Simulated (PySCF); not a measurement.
# CH₆O₃Si: NMR shifts at several levels of theory

Aim: compute the NMR shifts of CH₆O₃Si (`C[Si](O)(O)O`) at several levels, and see how far they spread and what each costs.

The runs use PySCF 2.14.0, with density-fitted response routines of our own; the level of theory stands in each step. All values are computed, except where a source is named. Atoms are numbered from 0 throughout.

**What was measured.**

C. Corminboeuf, T. Heine, J. Weber, Chem. Phys. Lett. 357 (2002) 1 reports, for a solution: ²⁹Si shift of Si1 against TMS -38.43 ppm.

How close the calculation comes is told below.

## 1. Starting geometry

11 atoms, charge 0, multiplicity 1; geometry from: GFN2-xTB.

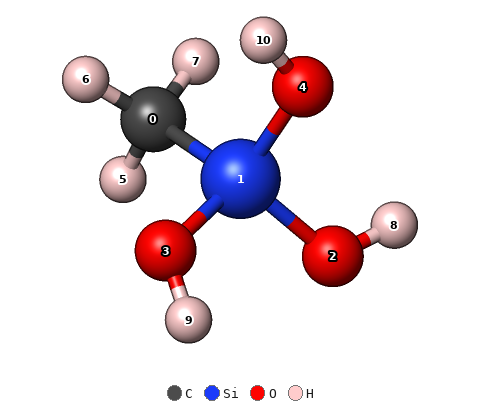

The starting geometry (carbon dark grey, silicon blue, oxygen red, hydrogen pink), atoms numbered.

## 2. Relaxing the molecule at PBE0-D3(BJ)/def2-SVP

Job settings and geometry (Å):

```
{"job": {"xc": "PBE0", "basis": "def2-SVP", "d3": "d3bj", "grid": 1, "kind": "geom"}, "charge": 0, "multiplicity": 1}
C      1.443720    -0.226420    -0.151390
Si    -0.416100     0.098180     0.012520
O     -1.314010    -0.594820    -1.155560
O     -0.643470     1.705100    -0.104100
O     -0.997330    -0.501720     1.420590
H      1.800560     0.004930    -1.149480
H      2.008870     0.386780     0.542710
H      1.688790    -1.263300     0.057980
H     -1.499550    -1.526560    -1.095010
H     -1.334840     2.030670    -0.673760
H     -0.725810    -0.107500     2.243570
```

The program printed:

```text
step   0  E = -556.33268645  max force = 0.026945
step   1  E = -556.33520059  max force = 0.005363
step   2  E = -556.33554775  max force = 0.001729
step   3  E = -556.33601327  max force = 0.006156
step   4  E = -556.33626981  max force = 0.005705
step   5  E = -556.33661302  max force = 0.003159
step   6  E = -556.33682452  max force = 0.001716
step   7  E = -556.33692149  max force = 0.002035
step   8  E = -556.33694587  max force = 0.000841
step   9  E = -556.33697254  max force = 0.000868
step  10  E = -556.33699446  max force = 0.001808
step  11  E = -556.33701160  max force = 0.001681
step  12  E = -556.33701709  max force = 0.000692
step  13  E = -556.33701848  max force = 0.000324
optimisation converged
```

It took 43 s on 1 thread, shared host.

Step by step:

```csv
step,energy from step 0 (eV),largest force component (eV/Å)
0,0.0000,1.3856
1,-0.0684,0.2758
2,-0.0779,0.0889
3,-0.0905,0.3166
4,-0.0975,0.2934
5,-0.1068,0.1624
6,-0.1126,0.0882
7,-0.1152,0.1046
8,-0.1159,0.0432
9,-0.1166,0.0446
10,-0.1172,0.0930
11,-0.1177,0.0864
12,-0.1178,0.0356
13,-0.1179,0.0167
```

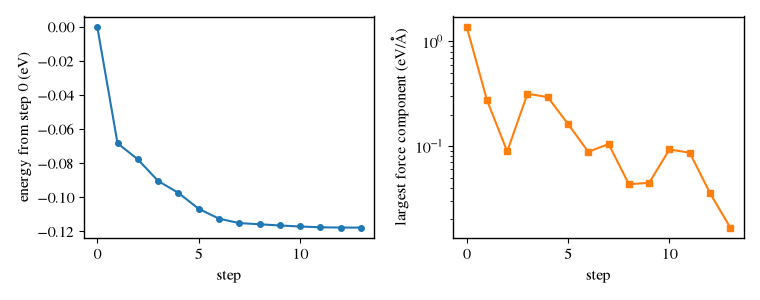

Energy and largest force along the relaxation.

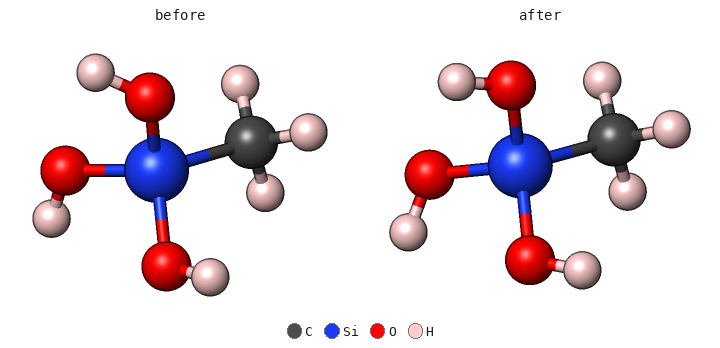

Before and after, at one scale.

Distances of close pairs at the start and the end, largest changes first:

| bond | before (Å) | after (Å) | change (Å) |
| --- | --- | --- | --- |
| C0–Si1 | 1.895 | 1.853 | -0.042 |
| Si1–O2 | 1.628 | 1.657 | +0.029 |
| Si1–O4 | 1.637 | 1.666 | +0.028 |
| Si1–O3 | 1.627 | 1.655 | +0.028 |
| C0–H6 | 1.085 | 1.101 | +0.016 |
| C0–H5 | 1.085 | 1.100 | +0.015 |
| C0–H7 | 1.086 | 1.100 | +0.014 |
| O2–H8 | 0.952 | 0.962 | +0.010 |

The end geometry stands in the next job.

```csv
at the end point,value
point group (found at 0.08 Å tolerance),C1
"rotational constants (GHz, main isotopes)","3.937, 3.625, 3.459"
dipole moment (D),1.50
```

## 3. Shielding tensors: WP04/pcSseg-2

Job settings and geometry (Å):

```
{"job": {"kind": "nmr", "xc": "WP04", "basis": "pcSseg-2", "pop": false}, "charge": 0, "multiplicity": 1}
C      1.455791    -0.228593    -0.181220
Si    -0.364332     0.092942    -0.052739
O     -1.271198    -0.737374    -1.163359
O     -0.555316     1.716222    -0.313258
O     -0.990601    -0.403068     1.408771
H      1.811617     0.001307    -1.196757
H      2.021991     0.403982     0.519864
H      1.689891    -1.281414     0.035866
H     -1.798013    -1.450313    -0.790943
H     -1.454109     1.992437    -0.516917
H     -0.534890    -0.100790     2.198761
```

Method: GIAO WP04/pcSseg-2 NMR shielding, non-relativistic, gas phase.

The program printed:

```text
coarse grid: 9688 points
cycle   1  E = -565.3496090973  dE =  7.007e-01  |g| = 1.761e+00  |ddm| = 2.361e+00
cycle   2  E = -564.4169703867  dE =  9.326e-01  |g| = 2.784e+00  |ddm| = 2.394e+00
cycle   3  E = -565.8590765667  dE = -1.442e+00  |g| = 2.192e-01  |ddm| = 1.829e+00
cycle   4  E = -565.8656494728  dE = -6.573e-03  |g| = 1.250e-01  |ddm| = 1.808e-01
cycle   5  E = -565.8694678789  dE = -3.818e-03  |g| = 8.757e-03  |ddm| = 7.274e-02
cycle   6  E = -565.8694730586  dE = -5.180e-06  |g| = 4.830e-03  |ddm| = 5.251e-03
cycle   7  E = -565.8694762359  dE = -3.177e-06  |g| = 2.111e-03  |ddm| = 3.083e-03
final grid: 88992 points
cycle   8  E = -565.8609585935  dE = -1.252e-04  |g| = 7.107e-03  |ddm| = 3.077e-02
cycle   9  E = -565.8609499591  dE =  8.634e-06  |g| = 9.372e-03  |ddm| = 8.547e-03
cycle  10  E = -565.8609687552  dE = -1.880e-05  |g| = 1.323e-03  |ddm| = 5.238e-03
cycle  11  E = -565.8609689741  dE = -2.188e-07  |g| = 5.971e-04  |ddm| = 8.464e-04
cycle  12  E = -565.8609690407  dE = -6.662e-08  |g| = 1.091e-04  |ddm| = 3.233e-04
cycle  13  E = -565.8609690426  dE = -1.917e-09  |g| = 3.342e-05  |ddm| = 8.081e-05
cycle  14  E = -565.8609690428  dE = -1.758e-10  |g| = 1.211e-05  |ddm| = 2.144e-05
converged SCF energy = -565.8609690428

GIAO shielding tensors (ppm)
atom      isotropic    diamagn.    paramagn.     s11        s22        s33       span
  0 C      176.527     245.203     -68.675    172.559    176.367    180.656      8.097
  1 Si     374.181     877.328    -503.147    348.730    366.175    407.639     58.910
  2 O      275.903     388.838    -112.936    245.320    258.759    323.628     78.308
  3 O      263.345     388.653    -125.308    227.545    244.084    318.407     90.862
  4 O      261.682     389.498    -127.816    234.002    244.746    306.297     72.295
  5 H       31.202      29.834       1.368     27.394     28.849     37.363      9.969
  6 H       31.465      30.721       0.744     27.826     29.196     37.373      9.547
  7 H       31.595      30.662       0.933     27.896     29.202     37.686      9.790
  8 H       29.961      31.535      -1.574     22.174     25.309     42.399     20.225
  9 H       29.979      31.072      -1.093     22.665     24.681     42.590     19.925
 10 H       30.156      32.524      -2.368     23.025     25.051     42.390     19.365
```

Wall time 32 s (1 thread, shared host).

Shifts follow as δ = σ(reference) − σ, with reference shieldings (ppm) from runs at the same level and on the same kind of geometry: ¹H TMS 31.61, ¹³C TMS 172.1, ²⁹Si TMS 328.0, ¹⁷O H2O 314.1. The references are single molecules in the gas phase, so shifts against H2O, NH3, PH3, H3PO4 or CFCl3 are not on the usual liquid scales and can be off by tens of ppm. Atoms listed in one row are averaged.

| atoms | environment | σ (ppm) | δ (ppm) | measured |
| --- | --- | --- | --- | --- |
| C0 | methyl carbon bonded to Si | 176.5 | -4.4 | – |
| H8, H9, H10 | hydrogen on an oxygen bonded to Si | 30.03 | 1.58 | – |
| H5, H6, H7 | hydrogen on a methyl carbon bonded to Si | 31.42 | 0.19 | – |
| Si1 | silicon bonded to C, 3 O | 374.2 | -46.2 | -38.4 |
| O2, O3, O4 | oxygen bonded to Si, H | 267.0 | 47.1 | – |

Measured data from: solution, alcohol/water; C. Corminboeuf, T. Heine, J. Weber, Chem. Phys. Lett. 357 (2002) 1, against TMS.

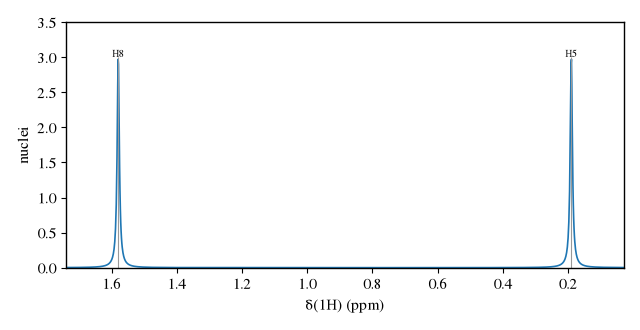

¹H lines at the computed shifts, without couplings. Lines are broadened to a width of 0.01 ppm (Lorentzian).

## 4. NMR shieldings: B97-2/pcSseg-2

Same as in step 3 but for these lines:

```diff
@@ -1,2 +1,2 @@
-{"job": {"kind": "nmr", "xc": "WP04", "basis": "pcSseg-2", "pop": false}, "charge": 0, "multiplicity": 1}
+{"job": {"kind": "nmr", "xc": "B97-2", "basis": "pcSseg-2", "pop": false}, "charge": 0, "multiplicity": 1}
 C      1.455791    -0.228593    -0.181220
```

Level: GIAO B97-2/pcSseg-2 NMR shielding, non-relativistic, gas phase.

The program printed:

```text
coarse grid: 9688 points
cycle   1  E = -556.8480619643  dE =  5.506e-01  |g| = 1.227e+00  |ddm| = 2.347e+00
cycle   2  E = -556.5241484712  dE =  3.239e-01  |g| = 1.803e+00  |ddm| = 1.636e+00
cycle   3  E = -557.1102256120  dE = -5.861e-01  |g| = 1.055e-01  |ddm| = 1.119e+00
cycle   4  E = -557.1121421211  dE = -1.917e-03  |g| = 4.987e-02  |ddm| = 8.572e-02
cycle   5  E = -557.1127539425  dE = -6.118e-04  |g| = 4.870e-03  |ddm| = 3.040e-02
cycle   6  E = -557.1127572383  dE = -3.296e-06  |g| = 2.039e-03  |ddm| = 3.285e-03
final grid: 88992 points
cycle   7  E = -557.1110212945  dE = -8.925e-05  |g| = 5.431e-03  |ddm| = 2.326e-02
cycle   8  E = -557.1110171219  dE =  4.173e-06  |g| = 6.793e-03  |ddm| = 5.496e-03
cycle   9  E = -557.1110248870  dE = -7.765e-06  |g| = 1.140e-03  |ddm| = 3.852e-03
cycle  10  E = -557.1110250742  dE = -1.872e-07  |g| = 2.119e-04  |ddm| = 5.718e-04
cycle  11  E = -557.1110250824  dE = -8.240e-09  |g| = 9.056e-05  |ddm| = 1.611e-04
cycle  12  E = -557.1110250841  dE = -1.639e-09  |g| = 2.033e-05  |ddm| = 4.974e-05
cycle  13  E = -557.1110250841  dE = -7.265e-11  |g| = 2.854e-06  |ddm| = 1.092e-05
converged SCF energy = -557.1110250841

GIAO shielding tensors (ppm)
atom      isotropic    diamagn.    paramagn.     s11        s22        s33       span
  0 C      188.482     246.111     -57.629    184.260    188.342    192.844      8.584
  1 Si     378.003     875.772    -497.768    353.808    371.443    408.759     54.951
  2 O      278.117     387.023    -108.906    249.908    260.014    324.428     74.520
  3 O      264.144     386.825    -122.681    227.844    247.407    317.181     89.337
  4 O      262.496     387.915    -125.419    233.664    247.162    306.662     72.998
  5 H       30.990      29.536       1.454     26.891     28.458     37.620     10.729
  6 H       31.253      30.411       0.843     27.336     28.816     37.609     10.273
  7 H       31.405      30.354       1.051     27.447     28.824     37.943     10.495
  8 H       29.806      31.614      -1.809     21.963     24.962     42.492     20.529
  9 H       29.812      31.191      -1.379     22.459     24.299     42.677     20.218
 10 H       29.973      32.522      -2.549     22.803     24.743     42.374     19.571
```

Run time: 30 s. Hardware: 1 thread, shared host.

In short: δ C0 -5.0, Si1 -30.4, O2 58.0, H8 1.50, H5 0.14 ppm (means over like atoms).

## 5. Nuclear shieldings: BHandHLYP/pcSseg-2

Same as in step 4 but for these lines:

```diff
@@ -1,2 +1,2 @@
-{"job": {"kind": "nmr", "xc": "B97-2", "basis": "pcSseg-2", "pop": false}, "charge": 0, "multiplicity": 1}
+{"job": {"kind": "nmr", "xc": "BHandHLYP", "basis": "pcSseg-2", "pop": false}, "charge": 0, "multiplicity": 1}
 C      1.455791    -0.228593    -0.181220
```

With the program's defaults for keys left out, this is: GIAO BHandHLYP/pcSseg-2 NMR shielding, non-relativistic, gas phase.

The program printed:

```text
coarse grid: 9688 points
cycle   1  E = -556.8700018721  dE =  5.065e-01  |g| = 1.062e+00  |ddm| = 2.301e+00
cycle   2  E = -556.8308202536  dE =  3.918e-02  |g| = 1.183e+00  |ddm| = 1.057e+00
cycle   3  E = -557.0659768735  dE = -2.352e-01  |g| = 5.911e-02  |ddm| = 5.844e-01
cycle   4  E = -557.0665764993  dE = -5.996e-04  |g| = 2.407e-02  |ddm| = 4.278e-02
cycle   5  E = -557.0667140816  dE = -1.376e-04  |g| = 4.750e-03  |ddm| = 1.709e-02
cycle   6  E = -557.0667193149  dE = -5.233e-06  |g| = 6.379e-04  |ddm| = 3.289e-03
final grid: 88992 points
cycle   7  E = -557.0627144256  dE = -3.197e-05  |g| = 2.640e-03  |ddm| = 1.513e-02
cycle   8  E = -557.0627149726  dE = -5.470e-07  |g| = 2.057e-03  |ddm| = 2.347e-03
cycle   9  E = -557.0627158133  dE = -8.407e-07  |g| = 3.397e-04  |ddm| = 1.150e-03
cycle  10  E = -557.0627158301  dE = -1.677e-08  |g| = 1.793e-04  |ddm| = 2.239e-04
cycle  11  E = -557.0627158359  dE = -5.803e-09  |g| = 2.930e-05  |ddm| = 9.722e-05
cycle  12  E = -557.0627158361  dE = -1.817e-10  |g| = 7.924e-06  |ddm| = 2.001e-05
converged SCF energy = -557.0627158361

GIAO shielding tensors (ppm)
atom      isotropic    diamagn.    paramagn.     s11        s22        s33       span
  0 C      189.234     243.550     -54.316    185.226    189.071    193.404      8.178
  1 Si     380.511     873.714    -493.203    354.366    371.729    415.438     61.072
  2 O      281.275     387.156    -105.881    252.169    263.566    328.090     75.921
  3 O      267.783     386.990    -119.207    231.007    250.775    321.568     90.561
  4 O      266.487     388.021    -121.534    238.613    250.530    310.318     71.706
  5 H       31.043      29.558       1.485     26.893     28.432     37.804     10.911
  6 H       31.324      30.421       0.903     27.352     28.803     37.818     10.465
  7 H       31.465      30.369       1.097     27.431     28.795     38.170     10.739
  8 H       29.662      31.485      -1.823     21.647     24.670     42.669     21.021
  9 H       29.683      31.064      -1.381     22.124     24.056     42.870     20.746
 10 H       29.862      32.387      -2.525     22.497     24.455     42.634     20.136
```

It took 28 s on 1 thread, shared host.

Key values: δ C0 -5.0, Si1 -34.8, O2 54.8, H8 1.71, H5 0.17 ppm (means over like atoms).

## 6. NMR shieldings: CAM-B3LYP/pcSseg-2

Same as in step 5 but for these lines:

```diff
@@ -1,2 +1,2 @@
-{"job": {"kind": "nmr", "xc": "BHandHLYP", "basis": "pcSseg-2", "pop": false}, "charge": 0, "multiplicity": 1}
+{"job": {"kind": "nmr", "xc": "CAM-B3LYP", "basis": "pcSseg-2", "pop": false}, "charge": 0, "multiplicity": 1}
 C      1.455791    -0.228593    -0.181220
```

With the program's defaults for keys left out, this is: GIAO CAM-B3LYP/pcSseg-2 NMR shielding, non-relativistic, gas phase.

The program printed:

```text
coarse grid: 9688 points
cycle   1  E = -556.8873624488  dE =  5.444e-01  |g| = 1.178e+00  |ddm| = 2.302e+00
cycle   2  E = -556.7695374849  dE =  1.178e-01  |g| = 1.468e+00  |ddm| = 1.232e+00
cycle   3  E = -557.1248778117  dE = -3.553e-01  |g| = 6.974e-02  |ddm| = 7.093e-01
cycle   4  E = -557.1257086752  dE = -8.309e-04  |g| = 2.897e-02  |ddm| = 5.093e-02
cycle   5  E = -557.1259037705  dE = -1.951e-04  |g| = 5.541e-03  |ddm| = 1.974e-02
cycle   6  E = -557.1259107795  dE = -7.009e-06  |g| = 1.022e-03  |ddm| = 4.185e-03
final grid: 88992 points
cycle   7  E = -557.1202835995  dE = -5.670e-05  |g| = 3.650e-03  |ddm| = 1.677e-02
cycle   8  E = -557.1202840054  dE = -4.059e-07  |g| = 3.315e-03  |ddm| = 3.192e-03
cycle   9  E = -557.1202860359  dE = -2.031e-06  |g| = 5.540e-04  |ddm| = 1.688e-03
cycle  10  E = -557.1202860735  dE = -3.753e-08  |g| = 2.683e-04  |ddm| = 3.363e-04
cycle  11  E = -557.1202860866  dE = -1.313e-08  |g| = 4.366e-05  |ddm| = 1.456e-04
cycle  12  E = -557.1202860869  dE = -3.340e-10  |g| = 1.101e-05  |ddm| = 2.846e-05
converged SCF energy = -557.1202860869

GIAO shielding tensors (ppm)
atom      isotropic    diamagn.    paramagn.     s11        s22        s33       span
  0 C      187.599     243.561     -55.963    182.897    187.098    192.802      9.905
  1 Si     359.537     874.454    -514.917    334.063    352.237    392.311     58.248
  2 O      276.707     386.566    -109.858    246.797    257.676    325.649     78.852
  3 O      262.119     386.299    -124.181    224.184    244.661    317.510     93.326
  4 O      261.157     387.533    -126.376    230.980    244.887    307.604     76.624
  5 H       30.923      29.623       1.300     26.824     28.383     37.563     10.739
  6 H       31.200      30.480       0.720     27.280     28.752     37.567     10.287
  7 H       31.350      30.429       0.921     27.387     28.747     37.916     10.529
  8 H       29.617      31.565      -1.948     21.818     24.737     42.295     20.476
  9 H       29.621      31.137      -1.515     22.303     24.085     42.475     20.173
 10 H       29.792      32.466      -2.674     22.639     24.539     42.198     19.559
```

It took 38 s on 1 thread, shared host.

Key values: δ C0 -5.0, Si1 -30.6, O2 63.1, H8 1.66, H5 0.18 ppm (means over like atoms).

## 7. Shielding tensors: wB97X-D/pcSseg-2

Same as in step 6 but for these lines:

```diff
@@ -1,2 +1,2 @@
-{"job": {"kind": "nmr", "xc": "CAM-B3LYP", "basis": "pcSseg-2", "pop": false}, "charge": 0, "multiplicity": 1}
+{"job": {"kind": "nmr", "xc": "wB97X-D", "basis": "pcSseg-2", "pop": false}, "charge": 0, "multiplicity": 1}
 C      1.455791    -0.228593    -0.181220
```

With the program's defaults for keys left out, this is: GIAO wB97X-D/pcSseg-2 NMR shielding, non-relativistic, gas phase.

The program printed:

```text
coarse grid: 9688 points
cycle   1  E = -556.8880203961  dE =  5.269e-01  |g| = 1.154e+00  |ddm| = 2.299e+00
cycle   2  E = -556.8521702968  dE =  3.585e-02  |g| = 1.285e+00  |ddm| = 1.085e+00
cycle   3  E = -557.1168665710  dE = -2.647e-01  |g| = 5.766e-02  |ddm| = 5.785e-01
cycle   4  E = -557.1175240919  dE = -6.575e-04  |g| = 2.312e-02  |ddm| = 4.692e-02
cycle   5  E = -557.1176522857  dE = -1.282e-04  |g| = 5.786e-03  |ddm| = 1.949e-02
cycle   6  E = -557.1176609983  dE = -8.713e-06  |g| = 1.065e-03  |ddm| = 5.442e-03
final grid: 88992 points
cycle   7  E = -557.1089349449  dE = -1.367e-04  |g| = 7.340e-03  |ddm| = 2.930e-02
cycle   8  E = -557.1089376415  dE = -2.697e-06  |g| = 6.429e-03  |ddm| = 6.677e-03
cycle   9  E = -557.1089446863  dE = -7.045e-06  |g| = 7.111e-04  |ddm| = 2.902e-03
cycle  10  E = -557.1089447544  dE = -6.812e-08  |g| = 3.671e-04  |ddm| = 5.256e-04
cycle  11  E = -557.1089447825  dE = -2.807e-08  |g| = 4.655e-05  |ddm| = 2.225e-04
cycle  12  E = -557.1089447831  dE = -5.813e-10  |g| = 2.170e-05  |ddm| = 5.191e-05
converged SCF energy = -557.1089447831

GIAO shielding tensors (ppm)
atom      isotropic    diamagn.    paramagn.     s11        s22        s33       span
  0 C      189.192     245.854     -56.662    184.836    188.949    193.790      8.954
  1 Si     368.435     875.189    -506.753    343.877    361.740    399.689     55.812
  2 O      277.954     386.415    -108.461    249.149    259.825    324.888     75.739
  3 O      263.583     386.524    -122.941    226.353    247.065    317.332     90.979
  4 O      262.292     387.538    -125.246    233.307    246.604    306.964     73.658
  5 H       30.973      29.526       1.447     26.831     28.394     37.694     10.863
  6 H       31.244      30.413       0.831     27.282     28.756     37.694     10.411
  7 H       31.389      30.356       1.033     27.377     28.751     38.039     10.663
  8 H       29.725      31.464      -1.739     21.872     24.838     42.465     20.593
  9 H       29.720      31.070      -1.349     22.340     24.181     42.640     20.300
 10 H       29.883      32.317      -2.434     22.685     24.625     42.338     19.653
```

Wall time 37 s (1 thread, shared host).

This run: δ C0 -4.8, Si1 -27.7, O2 58.9, H8 1.58, H5 0.15 ppm (means over like atoms).

## 8. NMR shieldings: LC-wPBE/pcSseg-2

Same as in step 7 but for these lines:

```diff
@@ -1,2 +1,2 @@
-{"job": {"kind": "nmr", "xc": "wB97X-D", "basis": "pcSseg-2", "pop": false}, "charge": 0, "multiplicity": 1}
+{"job": {"kind": "nmr", "xc": "LC-wPBE", "basis": "pcSseg-2", "pop": false}, "charge": 0, "multiplicity": 1}
 C      1.455791    -0.228593    -0.181220
```

With the program's defaults for keys left out, this is: GIAO LC-wPBE/pcSseg-2 NMR shielding, non-relativistic, gas phase.

The program printed:

```text
coarse grid: 9688 points
cycle   1  E = -556.7576202653  dE =  5.231e-01  |g| = 1.115e+00  |ddm| = 2.285e+00
cycle   2  E = -556.7672546778  dE = -9.634e-03  |g| = 1.149e+00  |ddm| = 9.494e-01
cycle   3  E = -556.9710797574  dE = -2.038e-01  |g| = 5.571e-02  |ddm| = 4.738e-01
cycle   4  E = -556.9717538170  dE = -6.741e-04  |g| = 1.805e-02  |ddm| = 4.804e-02
cycle   5  E = -556.9718424866  dE = -8.867e-05  |g| = 5.916e-03  |ddm| = 2.051e-02
cycle   6  E = -556.9718525503  dE = -1.006e-05  |g| = 1.034e-03  |ddm| = 5.247e-03
cycle   7  E = -556.9718520042  dE =  5.461e-07  |g| = 5.574e-04  |ddm| = 1.960e-03
final grid: 88992 points
cycle   8  E = -556.9611805522  dE = -1.151e-04  |g| = 5.394e-03  |ddm| = 2.486e-02
cycle   9  E = -556.9611827308  dE = -2.179e-06  |g| = 2.828e-03  |ddm| = 3.152e-03
cycle  10  E = -556.9611838207  dE = -1.090e-06  |g| = 4.132e-04  |ddm| = 1.420e-03
cycle  11  E = -556.9611838621  dE = -4.143e-08  |g| = 2.250e-04  |ddm| = 3.519e-04
cycle  12  E = -556.9611838709  dE = -8.792e-09  |g| = 6.094e-05  |ddm| = 1.212e-04
cycle  13  E = -556.9611838718  dE = -8.783e-10  |g| = 1.670e-05  |ddm| = 5.105e-05
converged SCF energy = -556.9611838718

GIAO shielding tensors (ppm)
atom      isotropic    diamagn.    paramagn.     s11        s22        s33       span
  0 C      192.049     244.524     -52.475    187.627    191.656    196.864      9.236
  1 Si     365.663     875.273    -509.610    341.255    359.199    396.534     55.278
  2 O      282.557     386.548    -103.991    254.118    265.148    328.405     74.287
  3 O      268.080     386.429    -118.349    230.617    252.991    320.633     90.016
  4 O      267.856     387.651    -119.796    238.983    253.134    311.450     72.467
  5 H       30.900      29.520       1.380     26.656     28.228     37.817     11.161
  6 H       31.172      30.361       0.811     27.102     28.586     37.827     10.725
  7 H       31.316      30.303       1.013     27.186     28.576     38.186     11.000
  8 H       29.606      31.491      -1.884     21.665     24.664     42.490     20.824
  9 H       29.572      31.027      -1.455     22.113     23.988     42.616     20.504
 10 H       29.748      32.335      -2.587     22.446     24.447     42.352     19.905
```

Run time: 45 s. Hardware: 1 thread, shared host.

Key values: δ C0 -3.8, Si1 -19.0, O2 59.8, H8 1.67, H5 0.19 ppm (means over like atoms).

[end of part 1 of 2]
